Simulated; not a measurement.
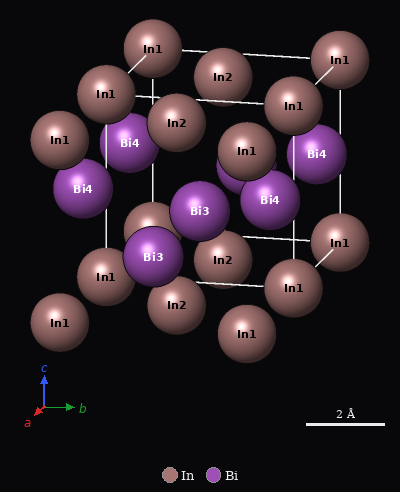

*The structure (spheres-only view of the cell of the calculation, repeated 2 × 1 × 1, seen slightly off an axis; atoms are numbered from 1 in the order of the input).*

## Run report: InBi, single-point calculation

System: InBi (P4/nmm, 4 atoms in the cell).
Method: DFT PBEsol, scalar-relativistic, plane waves, PAW, no spin polarisation.

The structure derives from an entry of the Crystallography Open Database. Figures and captions count atoms from 1; the log counts them from 0 in places.

Output:
```
Engine: dft, x86_64-unknown-linux-gnu
Pseudopotentials: kind: paw
Pseudopotential: In, paw, valence charge 13, recommended cutoff 420 eV (normal), In.paw
Pseudopotential: Bi, paw, valence charge 15, recommended cutoff 420 eV (normal), Bi.paw
Functional definition: PBEsol
  exchange = pbesol_x
  correlation = pbesol_c
Crystal: 4 atoms, lattice volume = 119.009 Å³
Basis set: ecut = 420 eV, 2325 PW (Γ), exchange–correlation on 72×72×72 points (8 copies of the dense FFT grid, shifted against one another)
Bands: 34, of which v1, the nominal top of the filled ones, is band 28 counted from 1 (27 counted from 0)
Symmetry: 16 space group operations
Space group: P4/nmm (ITA 129), of the structure as read, at distance tolerance 4.9e-5 Å
k-points: 18 of 64
Non-local potential: In, projectors of the file, l = 0: 2, l = 1: 2, l = 2: 2, l = 3: 2
Non-local potential: Bi, projectors of the file, l = 0: 2, l = 1: 2, l = 2: 2, l = 3: 2
PAW form: soft (Blöchl's): semilocal exchange-correlation on the pseudo side does not see the compensation charge
PAW frozen core: In, regenerated for the run's functional, and the local potential with it (the file was generated under x = pbe(κ = 0.804, μ = 0.2195149727645171), c = pbe(β = 0.06672455060314922))
PAW frozen core: Bi, regenerated for the run's functional, and the local potential with it (the file was generated under x = pbe(κ = 0.804, μ = 0.2195149727645171), c = pbe(β = 0.06672455060314922))
PAW one-centre angular grid: In, 590 points (default); XC on 64 Gauss nodes
PAW one-centre angular grid: Bi, 590 points (default); XC on 64 Gauss nodes
Initial density: superposition of atomic densities (neutral atoms: chi_scale 0, normalization atom), corrected by the library's trained network
Initial wavefunctions: pseudopotential atomic-orbital guess
Functional: x = pbesol(κ = 0.804, μ = 0.12345679012345678), c = pbesol(β = 0.046)
SCF iter   1: F=—  HF=-35534.893826 eV  |F-HF|=—  |Δ(HF+E_count)|=         —  Δρ=2.53e-3  dr2=6.54e-3  ethr=1.77e-3  ⟨swp⟩=7.2  Hψ=2842  notcnv=0
preconditioner: auto → Kerker (q_TF=auto, 2.406 Å⁻¹)  [metal: Δε(μ)=0.044 eV  Ē_g=17.359 eV  σ=0.100 eV  W_gap=0.23  n_scr=26 (ndim 8)  ℏωp=25.5 eV  f_vac=0.000  D(μ)=2.98/eV (n_scr^D=18)]
SCF iter   2: F=—  HF=-35534.891163 eV  |F-HF|=—  |Δ(HF+E_count)|=   2.66e-3  Δρ=1.15e-3  dr2=1.83e-3  ethr=1.17e-5  ⟨swp⟩=2.1  Hψ=1025  notcnv=0
SCF iter   3: F=—  HF=-35534.890668 eV  |F-HF|=—  |Δ(HF+E_count)|=   4.95e-4  Δρ=3.10e-4  dr2=2.74e-4  ethr=3.27e-6  ⟨swp⟩=2.3  Hψ=1007  notcnv=0
SCF iter   4: F=—  HF=-35534.890601 eV  |F-HF|=—  |Δ(HF+E_count)|=   6.73e-5  Δρ=1.22e-4  dr2=4.44e-5  ethr=4.88e-7  ⟨swp⟩=2.0  Hψ=721  notcnv=0
SCF iter   5: F=—  HF=-35534.890576 eV  |F-HF|=—  |Δ(HF+E_count)|=   2.45e-5  Δρ=3.99e-5  dr2=3.02e-6  ethr=7.93e-8  ⟨swp⟩=2.0  Hψ=710  notcnv=0
SCF iter   6: F=—  HF=-35534.890577 eV  |F-HF|=—  |Δ(HF+E_count)|=   3.72e-7  Δρ=9.51e-6  dr2=1.60e-7  ethr=5.40e-9  ⟨swp⟩=2.0  Hψ=694  notcnv=0
SCF iter   7: F=-35534.890577 eV  HF=-35534.890577 eV  |F-HF|=1.44e-9  |Δ(HF+E_count)|=   2.24e-8  Δρ=2.04e-6  dr2=5.19e-9  ethr=1.79e-10  ⟨swp⟩=8.2  Hψ=2632  notcnv=0
SCF 1 converged in 7 iterations: F = -35534.890577 eV  dr2 = 5.19e-9
  greatest PAW one-centre occupation: 0.987 electrons in one spin orbital (limit 2), on the Bi atom at site 3 (counted from 0), in its partial waves of l = 2
SCF converged after 7 iterations
Free energy (F): -35534.890577 eV
Harris-Foulkes:  -35534.890577 eV  (|F-HF|=1.44e-9)
Internal energy: -35534.875837 eV  (E = F + TS)
E sigma→0 (E₀):  -35534.883207 eV
Entropy (-TS):   -0.014740 eV (-3.685 meV/atom)
Fermi energy:    10.088065 eV
--- Per-component energies (eV) ---
  E_band       = -247.927603
  E_kinetic    = 1088.970970
  E_local      = -5162.802600  (includes V_loc(G=0)·N_el)
  E_nonlocal   = 1857.936516
  E_hartree    = 1814.688276
  E_xc         = -728.503024
  E_vxc        = -489.001592  (∫ρ·V_xc dr)
  E_paw        = -29182.324471  (= ΣΔE_a)
  E_vpaw       = -1172.403896  (= ΣTr[D̂ρ^β])
  E_aug_tail   = -0.000876  (compensation charges beyond the density's cutoff)
  E_ewald      = -5223.491938
  E_core_change = 0.651309  (= ΣΔE_core)
  E_smearing   = -0.014740  (= −TS)
  E_closure    = 0.000000  (closes the sum)
  Σ components = -35534.890577   (vs F -35534.890577, Δ=0.00e0)
--- Forces (eV/Å), atoms counted from 1 ---
  atom   1  In     0.00000000     0.00000000    -0.00000000
  atom   2  In     0.00000000     0.00000000     0.00000000
  atom   3  Bi     0.00000000     0.00000000     0.05664115
  atom   4  Bi     0.00000000     0.00000000    -0.05664115
  max |Σ_I F_I| component: 6.94e-18 eV/Å
--- Stress (GPa, compression-positive) ---
       -0.427182       0.000000       0.000000
        0.000000      -0.427182       0.000000
        0.000000       0.000000      -1.014285
  P = ⅓ Tr σ = -0.6229 GPa (-6.229 kbar)
--- Band table (eV; the first three rows and the last of 18) ---
  k-point 0: bands = ["-12.4855", "-12.4678", "-12.4141", "-12.4141", "-12.4138", "-12.4136", "-12.4136", "-12.4046", "-12.3871", "-12.3688", "-4.3450", "-4.3406", "-4.2555", "-4.2342", "-4.2342", "-4.1607", "-4.1607", "-4.1298", "-4.1134", "-4.0165", "-2.0561", "0.5588", "5.6354", "6.7726", "6.7726", "7.3993", "8.0911", "10.8758", "11.1930", "11.1930", "13.3813", "13.3813", "13.6453", "13.9309"]
  k-point 1: bands = ["-12.4849", "-12.4669", "-12.4146", "-12.4146", "-12.4141", "-12.4136", "-12.4136", "-12.4023", "-12.3848", "-12.3693", "-4.3429", "-4.3408", "-4.2485", "-4.2433", "-4.2433", "-4.1641", "-4.1641", "-4.1242", "-4.1136", "-4.0164", "-1.7840", "0.2957", "4.5017", "7.2320", "7.2320", "7.6075", "9.6107", "10.3914", "10.3914", "10.4494", "12.1036", "13.1251", "13.1251", "15.0123"]
  k-point 2: bands = ["-12.4842", "-12.4660", "-12.4149", "-12.4149", "-12.4145", "-12.4137", "-12.4137", "-12.4001", "-12.3824", "-12.3698", "-4.3410", "-4.3399", "-4.2524", "-4.2524", "-4.2426", "-4.1674", "-4.1674", "-4.1186", "-4.1139", "-4.0164", "-1.3622", "-0.1517", "3.9130", "7.8820", "8.2421", "8.2421", "8.9368", "8.9368", "9.1289", "11.0974", "12.8574", "13.7496", "13.7496", "13.8244"]
  k-point 17: bands = ["-12.4407", "-12.4407", "-12.4357", "-12.4357", "-12.4181", "-12.4181", "-12.4139", "-12.4139", "-12.3777", "-12.3777", "-4.3389", "-4.3389", "-4.2715", "-4.2715", "-4.1823", "-4.1823", "-4.1512", "-4.1512", "-4.0947", "-4.0947", "-0.1830", "-0.1830", "5.2517", "5.2517", "5.9800", "5.9800", "6.4657", "6.4657", "14.3609", "14.3609", "15.9410", "15.9410", "17.0229", "17.0229"]
```

This output came from the following input.

The input:
```yaml
crystal:
  lattice:
    - [4.9589, 0.0, 0.0]
    - [0.0, 4.9589, 0.0]
    - [0.0, 0.0, 4.8396]
  atoms:
    - { symbol: In, position: [0.0, 0.0, 0.0] }
    - { symbol: In, position: [0.5, 0.5, 0.0] }
    - { symbol: Bi, position: [0.0, 0.5, 0.3918] }
    - { symbol: Bi, position: [0.5, 0.0, 0.6082] }
basis:
  ecutwfc: 420
kpoints:
  mp_grid: { grid: [4, 4, 4] }
hamiltonian:
  xc: pbesol
scf:
  occupations: { method: gaussian, width: 0.1 }
output:
  forces: true
  stress: true
  eigenvalues: true
```

Launch command:
```bash
dft run input.yaml --threads 2 --pin off --max-ram 5120MiB --backend cpu --events-out ev --progress --plain --runs-dir out
```

Summary:

- outcome: converged
- space group (tolerance 0.01 Å): P4/nmm (129)
- electrons treated: 56
- free energy: −35534.8906 eV
- Fermi energy: 10.088 eV
- gap on the k-point mesh: none (metallic)
- pressure: −0.62 GPa
- largest force (length of the vector): 0.057 eV/Å
- hardware: 2 threads of Intel Xeon @ 2.50GHz (Skylake/Cascade Lake), 189 GiB of memory available, shared host
- wall time: 6.1 s (CPU time 10 s)
- peak memory: 0.44 GiB

Notes:

Spin–orbit coupling is left out, which matters for Bi.
